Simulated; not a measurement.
# Phonon dispersion of Cu

Copper (Cu), cubic, space group Fm3̄m (No. 225); a = 3.564 Å. The plot shows phonons computed with PBEsol by linear response on a 4 × 4 × 4 mesh of wavevectors (a plane-wave cutoff of 420 eV and 24 × 24 × 24 k-points), at the computed lattice constants. The density of states beside it is slightly smoothed.

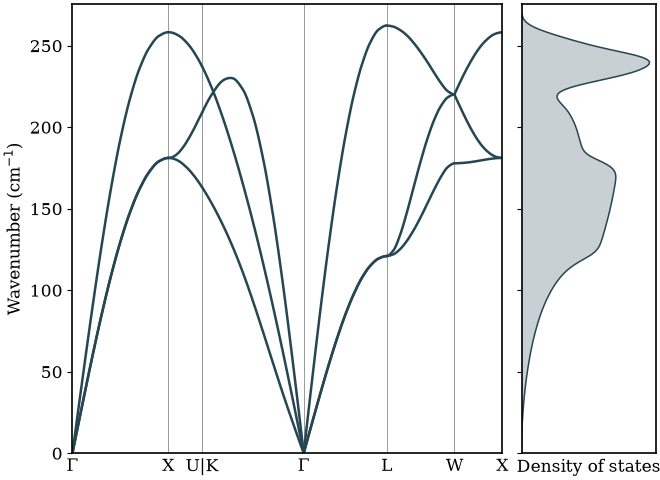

**Which of the acoustic branches coincide along a line from Γ?** Along Γ–X, for example, the two lowest branches coincide: they are the transverse acoustic pair, which reaches 181 cm⁻¹ at X.

**What do the slopes of the acoustic branches at Γ tell?** The slopes of the acoustic branches next to Γ give speeds of sound towards X of 3.1 km/s for the two transverse waves and 4.6 km/s for the longitudinal one.

**What is the highest frequency on the path, in cm⁻¹ and in meV?** 262 cm⁻¹, which is 32.5 meV.

**How many atoms does the primitive cell hold, judging by the number of branches?** One: there are 3 branches, three for each atom.

The run (DFPT phonons, PBEsol, Cu, 1 atom, k-mesh 24×24×24, cutoff 420 eV, q-mesh 4×4×4) took 5.7 min on 4 threads of Arm Neoverse V1, shared host.
